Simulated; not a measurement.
# C₂F₃N: a short trajectory

Aim: follow C₂F₃N for 30 steps with a Langevin thermostat (300 K) and see how far bonds stretch and how energy moves between motion and potential.

Method: r2SCAN/def2-SVP; program: unnamed code, Gaussian basis.

## (1) Structure used throughout

The geometry comes from an earlier relaxation with PBE0-D4 in a triple-zeta def2 set; it is a stationary point.

SMILES `[C-]#[N+]C(F)(F)F`, 6 atoms, charge 0, spin multiplicity 1.

Atoms are counted from 1 here; the program's logs count them from 0.

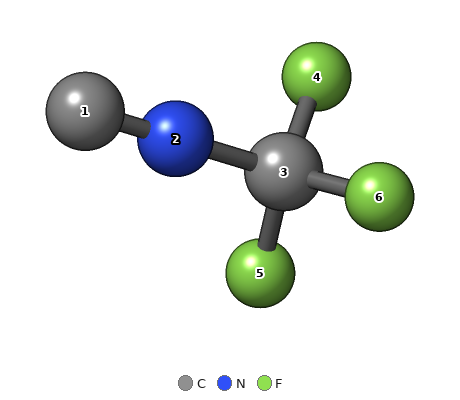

The geometry (carbon grey, nitrogen blue, fluorine green); atoms are numbered from 1 in the order of the file.

## (2) The run

Contents of in.yaml:

```yaml
crystal:
  periodic: [false, false, false]
  atoms:
    - {symbol: C, position_ang: [0.847952, -1.738453, 0.906119]}
    - {symbol: N, position_ang: [0.383901, -0.786821, 0.410215]}
    - {symbol: C, position_ang: [-0.172632, 0.353924, -0.184473]}
    - {symbol: F, position_ang: [-1.291211, 0.037132, -0.816485]}
    - {symbol: F, position_ang: [0.677842, 0.873430, -1.055003]}
    - {symbol: F, position_ang: [-0.445853, 1.260787, 0.739628]}
basis:
  gaussian: {orbitals: def2-SVP}
hamiltonian: {xc: {name: r2SCAN}}
md: {timestep: 1 fs, n_steps: 30, ensemble: nvt_langevin, temperature: 300, initial_velocities: maxwell_boltzmann, friction: 0.01, seed: 980}
```

Launch:

```console
$ dft run in.yaml --threads 4 --pin off --events-out ev --progress --plain --max-ram 10444MiB
```

Standard output:

```text
Functional definition: r2SCAN
  name "r2SCAN"
  cite "Furness, Kaplan, Ning, Perdew & Sun, J. Phys. Chem. Lett. 11, 8208 (2020) doi:10.1021/acs.jpclett.0c02405"
  cite "Furness, Kaplan, Ning, Perdew & Sun, J. Phys. Chem. Lett. 11, 9248 (2020) doi:10.1021/acs.jpclett.0c03077"
  parent r2scan
  parameter k0 = 0.174
  parameter k1 = 0.065
  parameter a1 = 4.9479
  exchange = r2scan_x(k0 = k0, k1 = k1, a1 = a1)
  correlation = r2scan_c
932 factors; their error is unknown
mean field evaluation 1: about -11694.8845 eV, gradient 4.6e1 eV
mean field evaluation 2: about -11692.3756 eV, gradient 6.2e1 eV
mean field evaluation 4: about -11698.4906 eV, gradient 2.0e0 eV
mean field evaluation 8: about -11698.4528 eV, gradient 1.5e-1 eV
mean field -11698.45284040 eV, -429.9102123886 hartree, gradient 2.8e-5 eV, S^2 0.000000; 0 other end points of the search recorded, 0 dependent functions left out
the calculation of the forces begins
reference -11698.45284474 eV, -429.9102125481 hartree; 23, 23 occupied and 61, 61 virtual orbitals, 932 factors
md step     0: t =     0.00 fs  T =   250.0 K  F+E_penalty+E_count = -11698.45284040 eV  E_kin = 0.193890 eV  (26 SCF iters)
these checks for a lower state are left out or cut short: starts, cluster_reference, orbital_swaps, neighbouring_geometries, increment
932 factors; their error is unknown
mean field evaluation 16: about -11698.4978 eV, gradient 1.5e0 eV
mean field -11698.45598937 eV, -429.9103281110 hartree, gradient 1.2e-5 eV, S^2 0.000000; 0 other end points of the search recorded, 0 dependent functions left out
the calculation of the forces begins
reference -11698.45599371 eV, -429.9103282704 hartree; 23, 23 occupied and 61, 61 virtual orbitals, 932 factors
md step     1: t =     1.00 fs  T =   282.3 K  F+E_penalty+E_count = -11698.45598937 eV  E_kin = 0.218976 eV  (31 SCF iters)
these checks for a lower state are left out or cut short: starts, cluster_reference, orbital_swaps, neighbouring_geometries, increment
932 factors; their error is unknown
mean field -11698.45154681 eV, -429.9101648499 hartree, gradient 1.2e-5 eV, S^2 0.000000; 0 other end points of the search recorded, 0 dependent functions left out
the calculation of the forces begins
reference -11698.45155114 eV, -429.9101650092 hartree; 23, 23 occupied and 61, 61 virtual orbitals, 932 factors
md step     2: t =     2.00 fs  T =   290.8 K  F+E_penalty+E_count = -11698.45154681 eV  E_kin = 0.225501 eV  (31 SCF iters)
[... from here on, the SCF cycles and remarks between the steps are left out ...]
md step     3: t =     3.00 fs  T =   271.9 K  F+E_penalty+E_count = -11698.43801339 eV  E_kin = 0.210854 eV  (31 SCF iters)
md step     4: t =     4.00 fs  T =   267.4 K  F+E_penalty+E_count = -11698.41523195 eV  E_kin = 0.207381 eV  (31 SCF iters)
md step     5: t =     5.00 fs  T =   212.5 K  F+E_penalty+E_count = -11698.38735078 eV  E_kin = 0.164832 eV  (31 SCF iters)
md step     6: t =     6.00 fs  T =   166.1 K  F+E_penalty+E_count = -11698.36239094 eV  E_kin = 0.128854 eV  (31 SCF iters)
md step     7: t =     7.00 fs  T =   152.7 K  F+E_penalty+E_count = -11698.34541617 eV  E_kin = 0.118405 eV  (31 SCF iters)
md step     8: t =     8.00 fs  T =   140.3 K  F+E_penalty+E_count = -11698.33673288 eV  E_kin = 0.108793 eV  (31 SCF iters)
md step     9: t =     9.00 fs  T =   126.0 K  F+E_penalty+E_count = -11698.33451563 eV  E_kin = 0.097706 eV  (31 SCF iters)
md step    10: t =    10.00 fs  T =   139.5 K  F+E_penalty+E_count = -11698.33408920 eV  E_kin = 0.108189 eV  (31 SCF iters)
md step    11: t =    11.00 fs  T =   146.2 K  F+E_penalty+E_count = -11698.33457282 eV  E_kin = 0.113357 eV  (31 SCF iters)
md step    12: t =    12.00 fs  T =   161.9 K  F+E_penalty+E_count = -11698.33599525 eV  E_kin = 0.125553 eV  (31 SCF iters)
md step    13: t =    13.00 fs  T =   185.8 K  F+E_penalty+E_count = -11698.33717637 eV  E_kin = 0.144074 eV  (31 SCF iters)
md step    14: t =    14.00 fs  T =   187.4 K  F+E_penalty+E_count = -11698.33895948 eV  E_kin = 0.145319 eV  (30 SCF iters)
md step    15: t =    15.00 fs  T =   170.3 K  F+E_penalty+E_count = -11698.33974229 eV  E_kin = 0.132075 eV  (30 SCF iters)
md step    16: t =    16.00 fs  T =   147.8 K  F+E_penalty+E_count = -11698.33794392 eV  E_kin = 0.114648 eV  (28 SCF iters)
md step    17: t =    17.00 fs  T =   125.6 K  F+E_penalty+E_count = -11698.33383808 eV  E_kin = 0.097445 eV  (31 SCF iters)
md step    18: t =    18.00 fs  T =   115.1 K  F+E_penalty+E_count = -11698.32917755 eV  E_kin = 0.089242 eV  (31 SCF iters)
md step    19: t =    19.00 fs  T =   114.3 K  F+E_penalty+E_count = -11698.32479740 eV  E_kin = 0.088662 eV  (31 SCF iters)
md step    20: t =    20.00 fs  T =   127.8 K  F+E_penalty+E_count = -11698.32272524 eV  E_kin = 0.099133 eV  (30 SCF iters)
md step    21: t =    21.00 fs  T =   115.2 K  F+E_penalty+E_count = -11698.32391316 eV  E_kin = 0.089358 eV  (31 SCF iters)
md step    22: t =    22.00 fs  T =   133.7 K  F+E_penalty+E_count = -11698.32987230 eV  E_kin = 0.103717 eV  (31 SCF iters)
md step    23: t =    23.00 fs  T =   161.9 K  F+E_penalty+E_count = -11698.34099213 eV  E_kin = 0.125546 eV  (31 SCF iters)
md step    24: t =    24.00 fs  T =   185.7 K  F+E_penalty+E_count = -11698.35207220 eV  E_kin = 0.144057 eV  (31 SCF iters)
md step    25: t =    25.00 fs  T =   206.1 K  F+E_penalty+E_count = -11698.35945483 eV  E_kin = 0.159811 eV  (30 SCF iters)
md step    26: t =    26.00 fs  T =   219.3 K  F+E_penalty+E_count = -11698.35994999 eV  E_kin = 0.170114 eV  (31 SCF iters)
md step    27: t =    27.00 fs  T =   230.3 K  F+E_penalty+E_count = -11698.35281399 eV  E_kin = 0.178594 eV  (31 SCF iters)
md step    28: t =    28.00 fs  T =   205.1 K  F+E_penalty+E_count = -11698.34174939 eV  E_kin = 0.159082 eV  (30 SCF iters)
md step    29: t =    29.00 fs  T =   196.7 K  F+E_penalty+E_count = -11698.32918151 eV  E_kin = 0.152541 eV  (30 SCF iters)
these checks for a lower state are left out or cut short: starts, cluster_reference, orbital_swaps, neighbouring_geometries, increment
932 factors; their error is unknown
mean field -11698.31773226 eV, -429.9052472560 hartree, gradient 2.3e-5 eV, S^2 0.000000; 0 other end points of the search recorded, 0 dependent functions left out
the calculation of the forces begins
reference -11698.31773658 eV, -429.9052474149 hartree; 23, 23 occupied and 61, 61 virtual orbitals, 932 factors
932 factors; their error is unknown
mean field evaluation 256: about -11698.3177 eV, gradient 2.3e-3 eV
mean field -11698.31773226 eV, -429.9052472560 hartree, gradient 2.4e-5 eV, S^2 0.000000; 1 other end points of the search recorded, 0 dependent functions left out
the calculation of the forces begins
reference -11698.31773658 eV, -429.9052474149 hartree; 23, 23 occupied and 61, 61 virtual orbitals, 932 factors
md step    30: t =    30.00 fs  T =   179.2 K  F+E_penalty+E_count = -11698.31773226 eV  E_kin = 0.138947 eV  (28 SCF iters)
Total energy: -11698.31773658 eV, -429.9052474149 hartree
Atom 0 at     0.778028    -1.728703     0.916430 Å, force     0.445876    -0.885510     0.456210 eV/Å
Atom 1 at     0.435215    -0.775861     0.322052 Å, force    -1.088811     0.586333    -0.119121 eV/Å
Atom 2 at    -0.199501     0.358048    -0.198898 Å, force     1.453696     1.198640    -1.230086 eV/Å
Atom 3 at    -1.276869     0.141366    -0.889809 Å, force    -1.397387    -1.216708    -0.177503 eV/Å
Atom 4 at     0.652347     0.912623    -1.090260 Å, force     0.317526     0.257414     0.541736 eV/Å
Atom 5 at    -0.497378     1.234234     0.741407 Å, force     0.269099     0.059833     0.528764 eV/Å
Dipole moment:    -0.134590     0.148160    -0.058535 e Å
```

It took 37 s on 4 threads of Arm Neoverse V1, shared host.

## (3) Frames and traces

Every 2 steps, with energies from the start:

| time (fs) | T (K) | potential (meV) | C3–F5 (Å) |
| --- | --- | --- | --- |
| 0.0 | 250 | 0.0 | 1.323 |
| 2.0 | 291 | 1.3 | 1.338 |
| 4.0 | 267 | 37.6 | 1.354 |
| 6.0 | 166 | 90.4 | 1.369 |
| 8.0 | 140 | 116.1 | 1.373 |
| 10.0 | 139 | 118.8 | 1.370 |
| 12.0 | 162 | 116.8 | 1.358 |
| 14.0 | 187 | 113.9 | 1.338 |
| 16.0 | 148 | 114.9 | 1.319 |
| 18.0 | 115 | 123.7 | 1.306 |
| 20.0 | 128 | 130.1 | 1.301 |
| 22.0 | 134 | 123.0 | 1.303 |
| 24.0 | 186 | 100.8 | 1.312 |
| 26.0 | 219 | 92.9 | 1.325 |
| 28.0 | 205 | 111.1 | 1.341 |
| 30.0 | 179 | 135.1 | 1.352 |

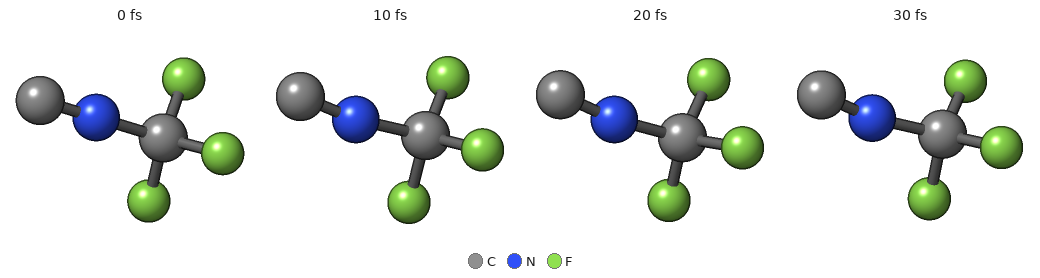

Four frames; sticks are those of the first frame.

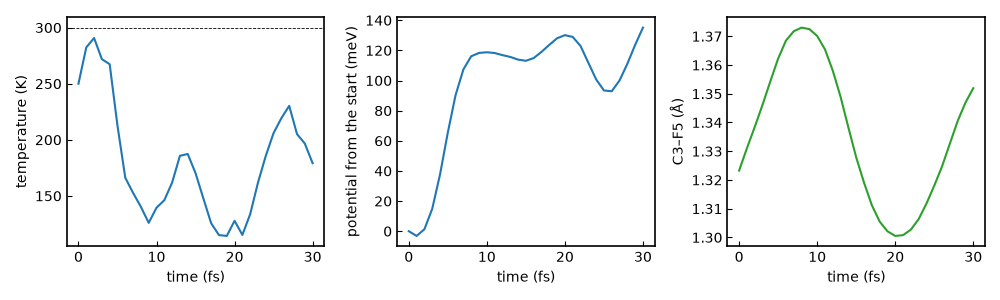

Temperature (the set value dashed), potential energy and the bond that swings most.

Positions (Å) and forces (eV/Å) at 30.0 fs:

```xyz
6

C     0.778   -1.729    0.916    0.446   -0.886    0.456
N     0.435   -0.776    0.322   -1.089    0.586   -0.119
C    -0.200    0.358   -0.199    1.454    1.199   -1.230
F    -1.277    0.141   -0.890   -1.397   -1.217   -0.178
F     0.652    0.913   -1.090    0.318    0.257    0.542
F    -0.497    1.234    0.741    0.269    0.060    0.529
```

## (4) Results

| quantity | value |
| --- | --- |
| length | 30 steps of 1.0 fs |
| temperature, first and last frame | 250, 179 K |
| temperature, second half | mean 165 K, from 114 to 230 K |
| swing of the potential | 138 meV |
| range of C3–F5 | 1.301 to 1.373 Å |

**Reading.** The temperature starts at 250 K and ranges from 114 to 291 K; in so small a system it swings widely. The first value differs from the one set because the log counts other degrees of freedom than the draw of velocities did. C3–F5 swings most, by 0.07 Å; no bond breaks. A run of 30 fs gives no averages.
